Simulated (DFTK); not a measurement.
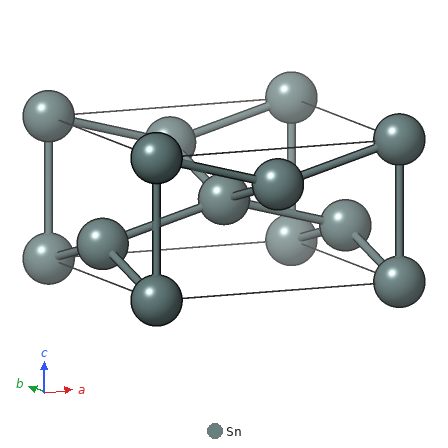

System: Sn, space group I4_1/amd (No. 141). The picture shows the conventional cell.

Input of the run:
```
using DFTK
using PseudoPotentialData
using Unitful, UnitfulAtomic
using LinearAlgebra, Printf
include("save.jl")
disable_threading()

# lattice vectors are the columns
lattice = austrip(1u"Å") * [ -2.9401404553   2.9401404553   2.9401404553;
             2.9401404553  -2.9401404553   2.9401404553;
             1.5993019889   1.5993019889  -1.5993019889]
symbols   = [:Sn, :Sn]
positions = [[0.0, 0.0, 0.0],
             [0.75, 0.25, 0.5]]
pseudopotentials = Dict(:Sn => "Sn.upf")
elements = Dict(s => ElementPsp(s, pseudopotentials; rcut=10.0) for s in unique(symbols))
atoms    = [elements[s] for s in symbols]

build_model(lattice, positions; symmetries=true) =
    model_DFT(lattice, atoms, positions;
              functionals=PBEsol(),
              temperature=austrip(0.05u"eV"),
              smearing=Smearing.FermiDirac(),
              symmetries)
Ecut  = 45.0  # hartree
kgrid = [5, 5, 5]
tol   = 1e-6
to_GPa = ustrip(uconvert(u"GPa", 1u"hartree/bohr^3"))

results["points"] = []
for scale in [0.94, 0.96, 0.98, 1.0, 1.02, 1.04, 1.06]
    println("\n=== scale = ", scale)
    model = build_model(cbrt(scale) * lattice, positions)
    basis = PlaneWaveBasis(model; Ecut, kgrid)
    t0 = time()
    scfres = self_consistent_field(basis;
                                   tol,
                                   nbandsalg=AdaptiveBands(model; n_bands_converge=19))
    seconds = time() - t0
    @printf "SCF: %d iterations, %.1f s\n" scfres.n_iter seconds
    forces = compute_forces_cart(scfres)
    stress = compute_stresses_cart(scfres)
    @printf "V = %.5f Å^3  F = %.8f Ha  max force = %.5f eV/Å  p = %.4f GPa\n" ustrip(auconvert(u"Å^3", model.unit_cell_volume)) scfres.energies.total ustrip(auconvert(u"eV/Å", maximum(norm, forces))) (-tr(stress) / 3 * to_GPa)
    push!(results["points"], save_scf!(scfres; forces, stress, d=Dict{String,Any}("seconds" => seconds, "n_matvec" => get(scfres, :n_matvec, 0))))
end

# third-order Birch-Murnaghan fit in x = V^(-2/3)
V = [0.94, 0.96, 0.98, 1.0, 1.02, 1.04, 1.06] * abs(det(lattice))
E = [p["total"] for p in results["points"]]
x = V .^ (-2 / 3)
c = [x .^ 0 x x .^ 2 x .^ 3] \ E
Δ = c[3]^2 - 3c[2] * c[4]
if Δ > 0
    x0 = (-c[3] + sqrt(Δ)) / 3c[4]
    B0 = 4 / 9 * x0^(7 / 2) * (2c[3] + 6c[4] * x0)
    @printf "V0 = %.4f Å^3  B0 = %.2f GPa\n" ustrip(auconvert(u"Å^3", x0^(-3 / 2))) B0 * to_GPa
end
```

Command:
```bash
julia --threads=1 run.jl
```

How it was computed, with DFTK 0.8.2: plane-wave DFT, no spin polarisation; energies at scaled volumes of the given cell, shape and fractions fixed, counted from the fit's minimum, third-order Birch-Murnaghan fit. Level: PBEsol.

k mesh 5×5×5; occupations Fermi–Dirac; smearing width 0.05 eV; potentials sg15 pbe 1.2; wave cutoff 1225 eV.

Describe the result: the energy against volume. The volume takes the values 25.99, 26.54, 27.10, 27.65, 28.20, 28.76, 29.31 Å³/atom.

A third-order Birch–Murnaghan fit gives V0 = 26.95 Å³/atom, B0 = 54.9 GPa and B′ = 4.9. The energy is 6.25 meV/atom at volume 25.99 Å³/atom and 30.05 meV/atom at 29.31 Å³/atom; the lowest computed point is at volume 27.10 Å³/atom (0.14 meV/atom), in a single well.

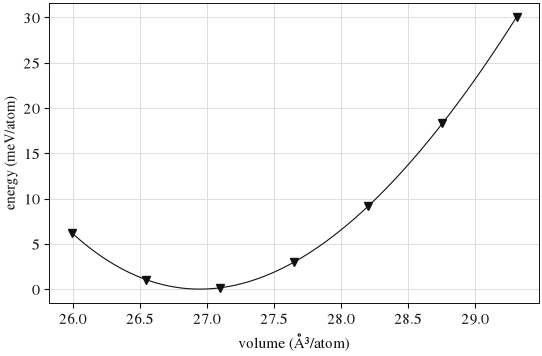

Note: coarse k mesh; shape and atomic fractions are frozen while scaling, which makes layered, chain and framework solids too stiff.

Cost: the PBEsol equation of state behind this (2 atoms in its input) took 25 min of wall time on one thread of AMD EPYC 7R43 (Zen 3). The host was shared with other jobs, which can slow a run.
